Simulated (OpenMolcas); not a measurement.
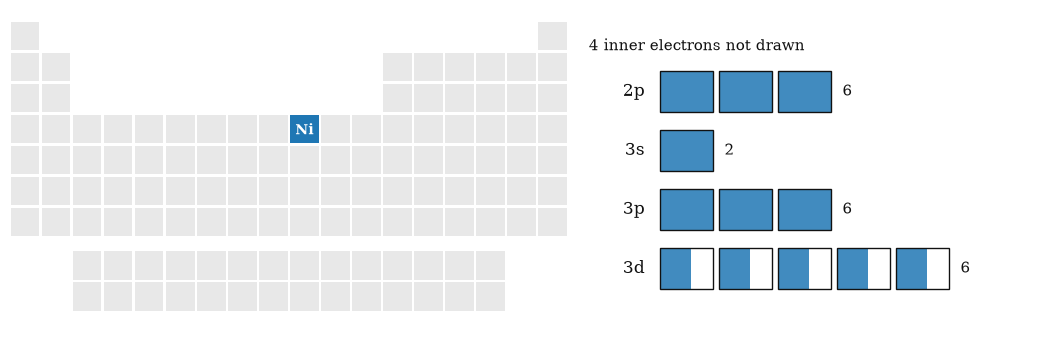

Left, the place of nickel in the periodic table; right, the outer shells of the leading configuration of the lowest level: a box for each of the 2l + 1 orbitals, shaded by the share of the shell that is filled, with the electron count at the right.

**Run report: Ni⁴⁺, multiconfigurational calculation (part 1 of 2)**

System: Ni⁴⁺, among 6 point charges of −2.2 e at 1.65 Å, octahedron (Oh), whose field is part of the energies.
Method: state-averaged CASSCF, active space 6 electrons in the shell 3d, basis ANO-RCC-VDZP, DKH2 scalar Hamiltonian, spin-orbit coupling by RASSI with atomic mean-field integrals (OpenMolcas).

### The input
```
&GATEWAY
Coord
1

Ni 0.0 0.0 0.0
Basis=ANO-RCC-VDZP
Group=XYZ
NoMove
AngMom=0.0 0.0 0.0
AMFI
XField
3 Angstrom 0
1.650000 0.000000 0.000000 -2.200000
0.000000 1.650000 0.000000 -2.200000
0.000000 0.000000 1.650000 -2.200000
&SEWARD
&RASSCF
FileOrb=start.orb
Symmetry=1
Spin=5
nActEl=6 0 0
Inactive=3 6
Ras2=5 0
CIRoot=5 5 1
SDav=5
CIMx=300
Iter=120 100
PrWF=0.3
OrbListing=Nothing
MaxOrb=0
>>> COPY $Project.JobIph JOB001
&RASSCF
FileOrb=start.orb
Symmetry=1
Spin=3
nActEl=6 0 0
Inactive=3 6
Ras2=5 0
CIRoot=45 45 1
SDav=45
CIMx=300
Iter=120 100
PrWF=0.3
OrbListing=Nothing
MaxOrb=0
>>> COPY $Project.JobIph JOB002
&RASSCF
FileOrb=start.orb
Symmetry=1
Spin=1
nActEl=6 0 0
Inactive=3 6
Ras2=5 0
CIRoot=50 50 1
SDav=50
CIMx=300
Iter=120 100
PrWF=0.3
OrbListing=Nothing
MaxOrb=0
>>> COPY $Project.JobIph JOB003
&RASSI
NrOfJobIphs=3 5 45 50
1 2 3 4 5
1 2 3 4 5 6 7 8 9 10 11 12 13 14 15 16 17 18 19 20 21 22 23 24 25 26 27
28 29 30 31 32 33 34 35 36 37 38 39 40 41 42 43 44 45
1 2 3 4 5 6 7 8 9 10 11 12 13 14 15 16 17 18 19 20 21 22 23 24 25 26 27
28 29 30 31 32 33 34 35 36 37 38 39 40 41 42 43 44 45 46 47 48 49 50
IphNames
JOB001
JOB002
JOB003
EJob
SpinOrbit
DIPRint=1.0
SOCoupling=1000.0
Subsets=2
Property=9
'ANGMOM' 1 'ANGMOM' 2 'ANGMOM' 3 'MLTPL  1' 1 'MLTPL  1' 2 'MLTPL  1' 3
'AMFI' 1 'AMFI' 2 'AMFI' 3
SOProperty=3
'ANGMOM' 1 'ANGMOM' 2 'ANGMOM' 3
```

The file start.orb holds starting orbitals from an earlier step. A driver script formed the levels outside the program, from RASSI's spin-orbit matrix and the active-space energies, averaged over the components of each term or state.

Hardware: 1 CPU thread, shared host.

Command:
```bash
OMP_NUM_THREADS=1 MOLCAS_MEM=1689 MOLCAS_PROJECT=a pymolcas a.inp > a.log  # once for each step of the input, in one work folder
```

### The program's output (extracts)
```
--- SEWARD ---
Basis set label: NI.ANO-RCC...5S4P2D1F.

      Electronic valence basis set:
      ------------------
      Associated Effective Charge  28.000000 au
      Associated Actual Charge     28.000000 au
      Nuclear Model: Point charge

      Shell  nPrim  nBasis  Cartesian Spherical Contaminant
         s      21       5        X
         p      15       4        X
         d      10       2                 X
         f       6       1                 X
                  Relativistic Douglas-Kroll-Hess integrals:
                    - DKH order of Hamiltonian: 2
                    - DKH order of Properties : 0
                  Atomic mean-field integrals
--- RASSCF ---
Wave function specifications:
      -----------------------------

      Number of closed shell electrons          18
      Number of electrons in active shells       6
      Max number of holes in RAS1 space          0
      Max nr of electrons in RAS3 space          0
      Number of inactive orbitals                9
      Number of active orbitals                  5
      Number of secondary orbitals              20
      Spin quantum number                      2.0
      State symmetry                             1
Orbital specifications:
      -----------------------

      Symmetry species                           1   2
                                                ag  au
      Frozen orbitals                            0   0
      Inactive orbitals                          3   6
      Active orbitals                            5   0
      RAS1 orbitals                              0   0
      RAS2 orbitals                              5   0
      RAS3 orbitals                              0   0
      Secondary orbitals                         7  13
      Deleted orbitals                           0   0
      Number of basis functions                 15  19
      Number of CSFs                             5
      Number of root(s) required                 5
      Iter CI   SX   CI       RASSCF       Energy    max ROT     max BLB   max BLB  Level Ln srch  Step   QN
          iter iter root      energy       change     param      element    value   shift minimum  type update
 Nr of preliminary CI iterations:   1
      Total energies have been shifted. Add                -1000.00 au
        1   1    6    0  -531.08059146    0.00E+00  -2.15E-01*   8  15 1  8.95E-01*  0.00   0.00    SX    NO
        2   1    6    0  -531.89374913   -8.13E-01*  3.70E-02    6  12 2  4.08E-01*  0.50   0.00    SX    NO
        3   1    5    0  -531.93753682   -4.38E-02*  2.05E-02    6  13 1  6.58E-02*  0.34   0.00    SX    NO
        4   1    5    0  -531.94188608   -4.35E-03*  7.24E-03    6  12 2  4.39E-02*  0.40   0.00    SX    NO
        5   1    5    0  -531.94263242   -7.46E-04*  2.21E-03    6  12 2 -1.45E-02*  0.38   0.72    QN   YES
        6   1    4    0  -531.94277651   -1.44E-04*  8.58E-05    4  10 2  3.37E-04*  0.38   1.01    QN   YES
        7   1    4    0  -531.94277664   -1.27E-07* -1.83E-05    5  11 2  8.56E-05   0.38   1.23    QN   YES
        8   1    3    0  -531.94277664   -5.06E-09  -1.84E-07    6   9 2 -1.10E-06   0.38   1.00    QN   YES
      Convergence after  8 iterations
        9   1    3    0  -531.94277664   -6.82E-13  -1.84E-07    4  10 2 -1.54E-07   0.38   1.00    QN   YES
      Natural orbitals and occupation numbers for root  1
      sym 1:   1.000000   2.000000   1.000000   1.000000   1.000000
      Natural orbitals and occupation numbers for root  2
      sym 1:   1.000000   1.000000   1.000000   2.000000   1.000000
      Natural orbitals and occupation numbers for root  3
      sym 1:   2.000000   1.000000   1.000000   1.000000   1.000000
::    RASSCF root number  1 Total energy:  -1531.95419780
::    RASSCF root number  2 Total energy:  -1531.95419780
::    RASSCF root number  3 Total energy:  -1531.95419780
::    RASSCF root number  4 Total energy:  -1531.92564491
::    RASSCF root number  5 Total energy:  -1531.92564491
--- RASSCF ---
Wave function specifications:
      -----------------------------

      Number of closed shell electrons          18
      Number of electrons in active shells       6
      Max number of holes in RAS1 space          0
      Max nr of electrons in RAS3 space          0
      Number of inactive orbitals                9
      Number of active orbitals                  5
      Number of secondary orbitals              20
      Spin quantum number                      1.0
      State symmetry                             1
Orbital specifications:
      -----------------------

      Symmetry species                           1   2
                                                ag  au
      Frozen orbitals                            0   0
      Inactive orbitals                          3   6
      Active orbitals                            5   0
      RAS1 orbitals                              0   0
      RAS2 orbitals                              5   0
      RAS3 orbitals                              0   0
      Secondary orbitals                         7  13
      Deleted orbitals                           0   0
      Number of basis functions                 15  19
      Number of CSFs                            45
      Number of root(s) required                45
      Iter CI   SX   CI       RASSCF       Energy    max ROT     max BLB   max BLB  Level Ln srch  Step   QN
          iter iter root      energy       change     param      element    value   shift minimum  type update
 Nr of preliminary CI iterations:   1
      Total energies have been shifted. Add                -1000.00 au
        1   1    4    0  -531.73995301    0.00E+00  -7.51E-03    6  13 1 -2.41E-02*  0.38   0.00    SX    NO
        2   1    5    0  -531.74069538   -7.42E-04* -1.56E-03    6  12 2 -1.67E-02*  0.36   0.00    SX    NO
        3   1    5    0  -531.74077357   -7.82E-05*  9.61E-04    6  12 2  3.71E-03*  0.37   0.00    SX    NO
        4   1    4    0  -531.74078554   -1.20E-05* -3.52E-04    6  12 2 -2.24E-03*  0.36   0.00    SX    NO
        5   1    4    0  -531.74078758   -2.05E-06* -1.12E-04    6  12 2  8.15E-04*  0.36   0.70    QN   YES
        6   1    3    0  -531.74078803   -4.44E-07*  2.22E-06    6  12 2 -1.73E-05   0.36   1.00    QN   YES
        7   1    3    0  -531.74078803   -2.64E-10   5.32E-07    6  12 2 -4.04E-06   0.36   1.25    QN   YES
      Convergence after  7 iterations
        8   1    3    0  -531.74078803   -9.78E-12   5.32E-07    6  13 1  6.32E-08   0.36   1.25    QN   YES
      Natural orbitals and occupation numbers for root  1
      sym 1:   1.800805   0.989963   0.222726   1.138196   1.848311
      Natural orbitals and occupation numbers for root  2
      sym 1:   1.848329   1.803319   0.219671   1.135510   0.993171
      Natural orbitals and occupation numbers for root  3
      sym 1:   1.820239   0.199632   1.014033   1.847526   1.118570
::    RASSCF root number  1 Total energy:  -1531.83432897
::    RASSCF root number  2 Total energy:  -1531.83432897
::    RASSCF root number  3 Total energy:  -1531.83432897
::    RASSCF root number  4 Total energy:  -1531.82382727
::    RASSCF root number  5 Total energy:  -1531.82382727
::    RASSCF root number  6 Total energy:  -1531.82382727
::    RASSCF root number  7 Total energy:  -1531.81476100
::    RASSCF root number  8 Total energy:  -1531.81476100
::    RASSCF root number  9 Total energy:  -1531.81476100
::    RASSCF root number 10 Total energy:  -1531.80483810
::    RASSCF root number 11 Total energy:  -1531.80483810
::    RASSCF root number 12 Total energy:  -1531.79780580
::    RASSCF root number 13 Total energy:  -1531.79780580
::    RASSCF root number 14 Total energy:  -1531.79780580
::    RASSCF root number 15 Total energy:  -1531.79580086
::    RASSCF root number 16 Total energy:  -1531.79580086
::    RASSCF root number 17 Total energy:  -1531.79580086
::    RASSCF root number 18 Total energy:  -1531.78302593
::    RASSCF root number 19 Total energy:  -1531.78174840
::    RASSCF root number 20 Total energy:  -1531.78174840
::    RASSCF root number 21 Total energy:  -1531.78174840
::    RASSCF root number 22 Total energy:  -1531.78122962
::    RASSCF root number 23 Total energy:  -1531.78122962
::    RASSCF root number 24 Total energy:  -1531.78122962
::    RASSCF root number 25 Total energy:  -1531.77262710
::    RASSCF root number 26 Total energy:  -1531.77262710
::    RASSCF root number 27 Total energy:  -1531.76166038
::    RASSCF root number 28 Total energy:  -1531.75562584
::    RASSCF root number 29 Total energy:  -1531.75562584
::    RASSCF root number 30 Total energy:  -1531.75562584
--- RASSCF ---
Wave function specifications:
      -----------------------------

      Number of closed shell electrons          18
      Number of electrons in active shells       6
      Max number of holes in RAS1 space          0
      Max nr of electrons in RAS3 space          0
      Number of inactive orbitals                9
      Number of active orbitals                  5
      Number of secondary orbitals              20
      Spin quantum number                      0.0
      State symmetry                             1
Orbital specifications:
      -----------------------

      Symmetry species                           1   2
                                                ag  au
      Frozen orbitals                            0   0
      Inactive orbitals                          3   6
      Active orbitals                            5   0
      RAS1 orbitals                              0   0
      RAS2 orbitals                              5   0
      RAS3 orbitals                              0   0
      Secondary orbitals                         7  13
      Deleted orbitals                           0   0
      Number of basis functions                 15  19
      Number of CSFs                            50
      Number of root(s) required                50
      Iter CI   SX   CI       RASSCF       Energy    max ROT     max BLB   max BLB  Level Ln srch  Step   QN
          iter iter root      energy       change     param      element    value   shift minimum  type update
 Nr of preliminary CI iterations:   1
      Total energies have been shifted. Add                -1000.00 au
        1   1    3    0  -531.64021127    0.00E+00  -3.03E-03    8  12 1 -8.74E-03*  0.36   0.00    SX    NO
        2   1    5    0  -531.64039581   -1.85E-04* -6.77E-04    4  12 2 -8.41E-03*  0.35   0.00    SX    NO
        3   1    4    0  -531.64041608   -2.03E-05* -4.23E-04    4  12 2  1.97E-03*  0.35   0.00    SX    NO
        4   1    4    0  -531.64041931   -3.24E-06* -1.55E-04    4  12 2 -1.18E-03*  0.35   0.00    SX    NO
        5   1    4    0  -531.64041989   -5.78E-07* -5.07E-05    4  12 2  4.43E-04*  0.35   0.70    QN   YES
        6   1    3    0  -531.64042002   -1.31E-07*  9.90E-07    4  12 2 -8.40E-06   0.35   1.00    QN   YES
        7   1    2    0  -531.64042002   -5.71E-11   2.28E-07    4  12 2 -1.89E-06   0.35   1.30    QN   YES
      Convergence after  7 iterations
        8   1    2    0  -531.64042002   -2.50E-12   2.28E-07    4  12 2  5.18E-08   0.35   1.30    QN   YES
      Natural orbitals and occupation numbers for root  1
      sym 1:   1.911454   0.132819   0.132819   1.911454   1.911454
      Natural orbitals and occupation numbers for root  2
      sym 1:   1.940060   0.260127   0.857977   1.787871   1.153965
      Natural orbitals and occupation numbers for root  3
      sym 1:   1.286816   0.734806   0.383223   1.656813   1.938341
::    RASSCF root number  1 Total energy:  -1531.78939703
::    RASSCF root number  2 Total energy:  -1531.77292739
::    RASSCF root number  3 Total energy:  -1531.77292739
::    RASSCF root number  4 Total energy:  -1531.77292739
::    RASSCF root number  5 Total energy:  -1531.75700028
::    RASSCF root number  6 Total energy:  -1531.75700028
::    RASSCF root number  7 Total energy:  -1531.75700028
::    RASSCF root number  8 Total energy:  -1531.74598093
::    RASSCF root number  9 Total energy:  -1531.74598093
::    RASSCF root number 10 Total energy:  -1531.74146537
::    RASSCF root number 11 Total energy:  -1531.73632343
::    RASSCF root number 12 Total energy:  -1531.73589713
::    RASSCF root number 13 Total energy:  -1531.73589713
::    RASSCF root number 14 Total energy:  -1531.73589713
::    RASSCF root number 15 Total energy:  -1531.73387732
::    RASSCF root number 16 Total energy:  -1531.73387732
::    RASSCF root number 17 Total energy:  -1531.73387732
::    RASSCF root number 18 Total energy:  -1531.72195607
::    RASSCF root number 19 Total energy:  -1531.72195607
::    RASSCF root number 20 Total energy:  -1531.71364425
::    RASSCF root number 21 Total energy:  -1531.71364425
::    RASSCF root number 22 Total energy:  -1531.71364425
::    RASSCF root number 23 Total energy:  -1531.69267694
::    RASSCF root number 24 Total energy:  -1531.69267694
::    RASSCF root number 25 Total energy:  -1531.69267694
::    RASSCF root number 26 Total energy:  -1531.69057087
::    RASSCF root number 27 Total energy:  -1531.66747538
::    RASSCF root number 28 Total energy:  -1531.66747538
::    RASSCF root number 29 Total energy:  -1531.64617117
::    RASSCF root number 30 Total energy:  -1531.63991443
```

(Continued in part 2.) Outcome of the run: converged.

The OpenMolcas run behind this took 20 s (wall time) on one thread (processor not recorded).
